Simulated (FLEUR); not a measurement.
# FeS2 (Marcasite): parallel and opposed starts, part 3 of 3

A self-consistent run ends on one state, which hangs on the start. Several orders of FeS2 (Marcasite) are started in FLEUR and their energies compared.

FLEUR MaX-R8.1; PBE with U = 4.5 eV on Fe d; all-electron FLAPW, Dirac cores, scalar-relativistic bands.

So far. Step 2 (Start 1: ferro ++): After 41 cycles the largest moment stands at 2.17 μB. Step 3 (Order 2, typed as antiferro +-): It lies 65.7 meV a seeded atom over the first start, and its largest moment is 2.59 μB against 2.17 μB.

The database entry behind the starting cell differs from later determinations by our own check (an axis about 0.6 % short against later determinations), so it need not match the best structure at ambient conditions.

### 5. Run 4 (antiferro q=(0,1/2,0) +-+-)

An opposed order shows whether neighbours prefer unlike signs.

This order needs a doubled cell of 12 atoms. The mesh is halved along the doubled vector, so that both cells sample the same points.

The input, inp.xml:

```
<?xml version="1.0" encoding="UTF-8" standalone="no"?>
<fleurInput fleurInputVersion="0.39">
   <comment>
      FeS2
   </comment>
   <calculationSetup>
      <cutoffs Kmax="4.4" Gmax="13.2" GmaxXC="13.2" numbands="0"/>
      <scfLoop itmax="120" minDistance="0.0001" maxIterBroyd="15" imix="Anderson" alpha="0.05" precondParam="0.0" spinf="2.0" sdNocoIR="T"/>
      <coreElectrons ctail="T" frcor="F" kcrel="0" coretail_lmax="0"/>
      <xcFunctional name="pbe" relativisticCorrections="F"/>
      <magnetism jspins="2"/>
      <soc l_soc="F" theta="0.0" phi="0.0" spav="F"/>
      <expertModes spex="0" secvar="F"/>
      <geometryOptimization l_f="F" forcealpha="1.0" forcemix="BFGS" epsdisp="0.00001" epsforce="0.00001"/>
      <ldaU l_linMix="F" mixParam="0.05" spinf="1.0"/>
   </calculationSetup>
   <cell>
      <bzIntegration valenceElectrons="112.0" mode="hist" fermiSmearingEnergy="0.00183747">
         <kPointListSelection listName="default-1"/>
         <xi:include xmlns:xi="http://www.w3.org/2001/XInclude" href="kpts.xml"> </xi:include>
      </bzIntegration>
      <xi:include xmlns:xi="http://www.w3.org/2001/XInclude" href="sym.xml"> </xi:include>
      <bulkLattice scale="1.0">
         <bravaisMatrix>
            <row-1>    8.3903839932240007     0.0000000000000000     0.0000000000000000</row-1>
            <row-2>    0.0000000000000000    20.3712476231879975     0.0000000000000000</row-2>
            <row-3>    0.0000000000000000     0.0000000000000000     6.3683770399019997</row-3>
         </bravaisMatrix>
      </bulkLattice>
   </cell>
   <atomSpecies>
      <species name="Iron (Fe) 4.000" element="Fe" atomicNumber="26">
         <mtSphere radius="2.47" gridPoints="817" logIncrement="0.015"/>
         <atomicCutoffs lmax="10" lnonsphr="8"/>
         <electronConfig flipSpins="F">
            <coreConfig>(1s1/2) (2s1/2) (2p1/2) (2p3/2)</coreConfig>
            <valenceConfig>(3s1/2) (3p1/2) (3p3/2) (4s1/2) (3d3/2) (3d5/2)</valenceConfig>
            <stateOccupation state="(3d3/2)" spinUp="2.0" spinDown="0.4"/>
            <stateOccupation state="(3d5/2)" spinUp="3.0" spinDown="0.6"/>
         </electronConfig>
         <energyParameters s="4" p="4" d="3" f="4"/>
         <ldaU l="2" U="4.5" J="0.0" l_amf="F"/>
         <lo type="SCLO" l="0" n="3" eDeriv="0"/>
         <lo type="SCLO" l="1" n="3" eDeriv="0"/>
      </species>
      <species name="Iron (Fe) -4.000" element="Fe" atomicNumber="26">
         <mtSphere radius="2.47" gridPoints="817" logIncrement="0.015"/>
         <atomicCutoffs lmax="10" lnonsphr="8"/>
         <electronConfig flipSpins="F">
            <coreConfig>(1s1/2) (2s1/2) (2p1/2) (2p3/2)</coreConfig>
            <valenceConfig>(3s1/2) (3p1/2) (3p3/2) (4s1/2) (3d3/2) (3d5/2)</valenceConfig>
            <stateOccupation state="(3d3/2)" spinUp="0.4" spinDown="2.0"/>
            <stateOccupation state="(3d5/2)" spinUp="0.6" spinDown="3.0"/>
         </electronConfig>
         <energyParameters s="4" p="4" d="3" f="4"/>
         <ldaU l="2" U="4.5" J="0.0" l_amf="F"/>
         <lo type="SCLO" l="0" n="3" eDeriv="0"/>
         <lo type="SCLO" l="1" n="3" eDeriv="0"/>
      </species>
      <species name="Sulfur (S)" element="S" atomicNumber="16">
         <mtSphere radius="1.61" gridPoints="533" logIncrement="0.021"/>
         <atomicCutoffs lmax="6" lnonsphr="4"/>
         <electronConfig flipSpins="F">
            <coreConfig>(1s1/2) (2s1/2) (2p1/2) (2p3/2)</coreConfig>
            <valenceConfig>(3s1/2) (3p1/2) (3p3/2)</valenceConfig>
            <stateOccupation state="(3p1/2)" spinUp="0.666667" spinDown="0.666667"/>
            <stateOccupation state="(3p3/2)" spinUp="1.333333" spinDown="1.333333"/>
         </electronConfig>
         <energyParameters s="3" p="3" d="3" f="4"/>
      </species>
   </atomSpecies>
   <atomGroups>
      <atomGroup species="Iron (Fe) 4.000">
         <relPos label="                   1">.0000000000 .0000000000 .0000000000</relPos>
         <relPos label="                   3">1.000/2.000 1.000/4.000 1.000/2.000</relPos>
         <force calculate="T" relaxXYZ="TTT"/>
      </atomGroup>
      <atomGroup species="Iron (Fe) -4.000">
         <relPos label="                   2">.0000000000 1.000/2.000 .0000000000</relPos>
         <relPos label="                   4">1.000/2.000 -1.000/4.000 1.000/2.000</relPos>
         <force calculate="T" relaxXYZ="TTT"/>
      </atomGroup>
      <atomGroup species="Sulfur (S)">
         <relPos label="                   5">.2030000000 3.000/16.000 .0000000000</relPos>
         <relPos label="                  11">-.2970000000 1.000/16.000 1.000/2.000</relPos>
         <force calculate="T" relaxXYZ="TTT"/>
      </atomGroup>
      <atomGroup species="Sulfur (S)">
         <relPos label="                   6">.2030000000 -5.000/16.000 .0000000000</relPos>
         <relPos label="                  12">-.2970000000 -7.000/16.000 1.000/2.000</relPos>
         <force calculate="T" relaxXYZ="TTT"/>
      </atomGroup>
      <atomGroup species="Sulfur (S)">
         <relPos label="                   7">.2970000000 7.000/16.000 1.000/2.000</relPos>
         <relPos label="                  10">-.2030000000 -3.000/16.000 .0000000000</relPos>
         <force calculate="T" relaxXYZ="TTT"/>
      </atomGroup>
      <atomGroup species="Sulfur (S)">
         <relPos label="                   8">.2970000000 -1.000/16.000 1.000/2.000</relPos>
         <relPos label="                   9">-.2030000000 5.000/16.000 .0000000000</relPos>
         <force calculate="T" relaxXYZ="TTT"/>
      </atomGroup>
   </atomGroups>
   <output dos="F" band="F" slice="F">
      <bandDOS minEnergy="-.5*Htr" maxEnergy="0.5*Htr" sigma="0.015" storeEVData="T"/>
      <plotting iplot="0" polar="F">
         <plot TwoD="T" vec1="  1.0  0.0  0.0" vec2="  0.0  1.0  0.0" vec3="  0.0  0.0  1.0" zero="  0.0  0.0  0.0" file="plot"/>
      </plotting>
      <moessbauerParams electricFieldGradient="F" isomerShift="F" coreHyperfine="F" valenceHyperfine="F"/>
   </output>
</fleurInput>
```

The input, crystal.txt:

```
FeS2
&input film=F cartesian=F /
4.44000000000  0.00000000000  0.00000000000
0.00000000000  10.78000000000  0.00000000000
0.00000000000  0.00000000000  3.37000000000
1.8897261246
1.0 1.0 1.0

12
26 0.00000000000  0.00000000000  0.00000000000 : 4.000
26 0.00000000000  0.50000000000  0.00000000000 : -4.000
26 0.50000000000  0.25000000000  0.50000000000 : 4.000
26 0.50000000000  0.75000000000  0.50000000000 : -4.000
16 0.20300000000  0.18750000000  0.00000000000
16 0.20300000000  0.68750000000  0.00000000000
16 0.29700000000  0.43750000000  0.50000000000
16 0.29700000000  0.93750000000  0.50000000000
16 0.79700000000  0.31250000000  0.00000000000
16 0.79700000000  0.81250000000  0.00000000000
16 0.70300000000  0.06250000000  0.50000000000
16 0.70300000000  0.56250000000  0.50000000000

&kpt div1=6 div2=2 div3=8 gamma=T /
```

Command:

```console
$ OMP_NUM_THREADS=1 inpgen -f crystal.txt > inpgen.log  # inp.xml is then edited as shown
$ OMP_NUM_THREADS=1 mpirun -n 4 fleur_MPI > fleur.log
```

What it wrote:

```text
[banner, memory and clock lines left out]
Welcome to FLEUR        (www.flapw.de)
      MaX-Release 8.1          (www.max-centre.eu)

 ========== k-point set info ==========
 Selected k-point list: default-1
 k-point list type: mesh
 6 x 2 x 8
 Number of k points: 40

 [... set-up left out ...]
 no density matrix found ... skipping LDA+U
 Reset of history
 Iteration:     1   Distance:      31.42511519 me/bohr^3
 Iteration:     2   Distance:      21.15971174 me/bohr^3
 Iteration:     3   Distance:      19.38878636 me/bohr^3
 Iteration:     4   Distance:      12.31409622 me/bohr^3
[...]
[... left out ...]
            <freeEnergy value="-8284.3607224181"/>
            <extrapolationTo0K value="-8284.3599936635"/>
         </totalEnergy>
         [... left out ...]
         <ldaUDensityMatrixConvergence>
            <distance spin="1" distance="0.012495"/>
            <distance spin="2" distance="0.012495"/>
         </ldaUDensityMatrixConvergence>
         <densityConvergence units="me/bohr^3">
            <chargeDensity spin="1" distance="0.0618795292"/>
            <chargeDensity spin="2" distance="0.0618794283"/>
            <overallChargeDensity distance="0.0572763835"/>
            <spinDensity distance="0.1097073172"/>
         </densityConvergence>
      </iteration>
```

Run time: 45 min. Hardware: 4 MPI ranks of Arm Neoverse V1, shared host; peak memory 1.2 GiB.

The run was cut off at its time limit.

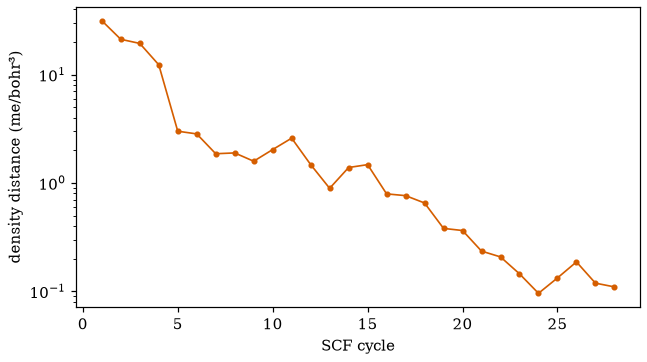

Distance of input and output densities by cycle.

After 28 cycles the density distance stands at 0.11 me/bohr³, above the threshold of 0.0001.

### 6. Start 5: no spin polarisation

A spinless run shows what the cell costs with no moments; under a U that can hold a penalty on part-filled orbitals beside the lost exchange.

The k list default-1 (kpts.xml, not shown) is a Γ-centred 6×4×8 mesh.

The input, inp.xml:

```
<?xml version="1.0" encoding="UTF-8" standalone="no"?>
<fleurInput fleurInputVersion="0.39">
   <comment>
      FeS2
   </comment>
   <calculationSetup>
      <cutoffs Kmax="4.4" Gmax="13.2" GmaxXC="13.2" numbands="0"/>
      <scfLoop itmax="120" minDistance="0.0001" maxIterBroyd="15" imix="Anderson" alpha="0.05" precondParam="0.0" spinf="2.0" sdNocoIR="T"/>
      <coreElectrons ctail="T" frcor="F" kcrel="0" coretail_lmax="0"/>
      <xcFunctional name="pbe" relativisticCorrections="F"/>
      <magnetism jspins="1"/>
      <soc l_soc="F" theta="0.0" phi="0.0" spav="F"/>
      <expertModes spex="0" secvar="F"/>
      <geometryOptimization l_f="F" forcealpha="1.0" forcemix="BFGS" epsdisp="0.00001" epsforce="0.00001"/>
      <ldaU l_linMix="F" mixParam="0.05" spinf="1.0"/>
   </calculationSetup>
   <cell>
      <bzIntegration valenceElectrons="56.0" mode="hist" fermiSmearingEnergy="0.00183747">
         <kPointListSelection listName="default-1"/>
         <xi:include xmlns:xi="http://www.w3.org/2001/XInclude" href="kpts.xml"> </xi:include>
      </bzIntegration>
      <xi:include xmlns:xi="http://www.w3.org/2001/XInclude" href="sym.xml"> </xi:include>
      <bulkLattice scale="1.0">
         <bravaisMatrix>
            <row-1>    8.3903839932240007     0.0000000000000000     0.0000000000000000</row-1>
            <row-2>    0.0000000000000000    10.1856238115939988     0.0000000000000000</row-2>
            <row-3>    0.0000000000000000     0.0000000000000000     6.3683770399019997</row-3>
         </bravaisMatrix>
      </bulkLattice>
   </cell>
   <atomSpecies>
      <species name="Iron (Fe)" element="Fe" atomicNumber="26">
         <mtSphere radius="2.47" gridPoints="817" logIncrement="0.015"/>
         <atomicCutoffs lmax="10" lnonsphr="8"/>
         <electronConfig flipSpins="F">
            <coreConfig>(1s1/2) (2s1/2) (2p1/2) (2p3/2)</coreConfig>
            <valenceConfig>(3s1/2) (3p1/2) (3p3/2) (4s1/2) (3d3/2) (3d5/2)</valenceConfig>
            <stateOccupation state="(3d3/2)" spinUp="1.200000" spinDown="1.200000"/>
            <stateOccupation state="(3d5/2)" spinUp="1.800000" spinDown="1.800000"/>
         </electronConfig>
         <energyParameters s="4" p="4" d="3" f="4"/>
         <ldaU l="2" U="4.5" J="0.0" l_amf="F"/>
         <lo type="SCLO" l="0" n="3" eDeriv="0"/>
         <lo type="SCLO" l="1" n="3" eDeriv="0"/>
      </species>
      <species name="Sulfur (S)" element="S" atomicNumber="16">
         <mtSphere radius="1.61" gridPoints="533" logIncrement="0.021"/>
         <atomicCutoffs lmax="6" lnonsphr="4"/>
         <electronConfig flipSpins="F">
            <coreConfig>(1s1/2) (2s1/2) (2p1/2) (2p3/2)</coreConfig>
            <valenceConfig>(3s1/2) (3p1/2) (3p3/2)</valenceConfig>
            <stateOccupation state="(3p1/2)" spinUp="0.666667" spinDown="0.666667"/>
            <stateOccupation state="(3p3/2)" spinUp="1.333333" spinDown="1.333333"/>
         </electronConfig>
         <energyParameters s="3" p="3" d="3" f="4"/>
      </species>
   </atomSpecies>
   <atomGroups>
      <atomGroup species="Iron (Fe)">
         <relPos label="                   1">.0000000000 .0000000000 .0000000000</relPos>
         <relPos label="                   2">1.000/2.000 1.000/2.000 1.000/2.000</relPos>
         <force calculate="T" relaxXYZ="TTT"/>
      </atomGroup>
      <atomGroup species="Sulfur (S)">
         <relPos label="                   3">.2030000000 3.000/8.000 .0000000000</relPos>
         <relPos label="                   4">.2970000000 -1.000/8.000 1.000/2.000</relPos>
         <relPos label="                   5">-.2030000000 -3.000/8.000 .0000000000</relPos>
         <relPos label="                   6">-.2970000000 1.000/8.000 1.000/2.000</relPos>
         <force calculate="T" relaxXYZ="TTT"/>
      </atomGroup>
   </atomGroups>
   <output dos="F" band="F" slice="F">
      <bandDOS minEnergy="-.5*Htr" maxEnergy="0.5*Htr" sigma="0.015" storeEVData="T"/>
      <plotting iplot="0" polar="F">
         <plot TwoD="T" vec1="  1.0  0.0  0.0" vec2="  0.0  1.0  0.0" vec3="  0.0  0.0  1.0" zero="  0.0  0.0  0.0" file="plot"/>
      </plotting>
      <moessbauerParams electricFieldGradient="F" isomerShift="F" coreHyperfine="F" valenceHyperfine="F"/>
   </output>
</fleurInput>
```

The input, crystal.txt:

```
FeS2
&input film=F cartesian=F /
4.44000000000  0.00000000000  0.00000000000
0.00000000000  5.39000000000  0.00000000000
0.00000000000  0.00000000000  3.37000000000
1.8897261246
1.0 1.0 1.0

6
26 0.00000000000  0.00000000000  0.00000000000
26 0.50000000000  0.50000000000  0.50000000000
16 0.20300000000  0.37500000000  0.00000000000
16 0.29700000000  0.87500000000  0.50000000000
16 0.79700000000  0.62500000000  0.00000000000
16 0.70300000000  0.12500000000  0.50000000000

&kpt div1=6 div2=4 div3=8 gamma=T /
```

What it wrote:

```text
[banner, memory and clock lines left out]
Welcome to FLEUR        (www.flapw.de)
      MaX-Release 8.1          (www.max-centre.eu)

 ========== k-point set info ==========
 Selected k-point list: default-1
 k-point list type: mesh
 6 x 4 x 8
 Number of k points: 60

 [... set-up left out ...]
 no density matrix found ... skipping LDA+U
 Reset of history
 Iteration:     1   Distance:      25.50970441 me/bohr^3
 Iteration:     2   Distance:      26.86734299 me/bohr^3
 Iteration:     3   Distance:      23.89389279 me/bohr^3
 Iteration:     4   Distance:      22.24696139 me/bohr^3
[...]
<sumOfEigenvalues value="    -2352.5272222375">
               <coreElectrons value="-2329.2689023045"/>
               <valenceElectrons value="-23.2583199331"/>
            </sumOfEigenvalues>
         [... left out ...]
            <freeEnergy value="-4142.2079645469"/>
            <extrapolationTo0K value="-4142.2079645469"/>
         </totalEnergy>
         [... left out ...]
         <ldaUDensityMatrixConvergence>
            <distance spin="1" distance="0.000006"/>
         </ldaUDensityMatrixConvergence>
         <densityConvergence units="me/bohr^3">
            <chargeDensity spin="1" distance="0.0000960333"/>
         </densityConvergence>
      </iteration>
```

The job ended after 1.7 min (4 MPI ranks; peak memory 0.32 GiB).

Read from the output:

```
free energy                                                       : -112715.2208 eV
program's band gap on this mesh (in a metal only a level spacing) : 1.343 eV
final state                                                       : non-magnetic (no spin polarisation)
```

It lies 333 meV a seeded atom under the first start (under a U so large a difference can come mostly from another filling of the orbitals).

### 7. Ranking

Free energies are divided by the number of seeded atoms, so that cells of unlike size compare. Wavevectors q in the names are fractions of the primitive cell's reciprocal vectors.

Orders:

```
               start        final state  typed order kept  energy over the lowest (meV a seeded atom)  largest sphere moment (μB)  net moment (μB a primitive cell)  mesh matched  CPU time (s)
            ferro ++      ferromagnetic               yes                                       332.9                       2.169                             3.991           yes          1504
        antiferro +-  antiferromagnetic               yes                                       398.5                       2.586                           6.95e-4           yes          3511
no spin polarisation       non-magnetic                 -                                           0                           0                                 0           yes         412.9
```

Eigenvalues of the occupation matrices of the first corrected atom:

```
       start             majority spin             minority spin
    ferro ++  0.94 0.90 0.89 0.88 0.74  0.81 0.77 0.31 0.28 0.05
antiferro +-  0.94 0.92 0.91 0.90 0.85  0.77 0.51 0.31 0.31 0.08
```

### 8. Summary of results

- moments, largest by run: 2.17, 2.59, 0 μB
- spread of the energies: 399 meV a seeded atom

In words: The lowest run carries no moments; the runs that keep them are states of higher spin and lie above it. Their differences are no exchange energies.

[Logs and program files are shortened in this print: banners, set-up blocks, solver, clock and traceback lines can be left out without a mark of their own.]

[Logs are printed without paths, hosts, clocks, repeated set-up lines and the standing remarks that a program may print on its own settings, such as how far it seeks lower states.]

[Hosts, paths, dates, database ids (printed as entryN), source tags and the programs' standing remarks are cut or masked in the printed files.]

[Where a cell is said to come from a database of computed structures, the database is the Materials Project.]
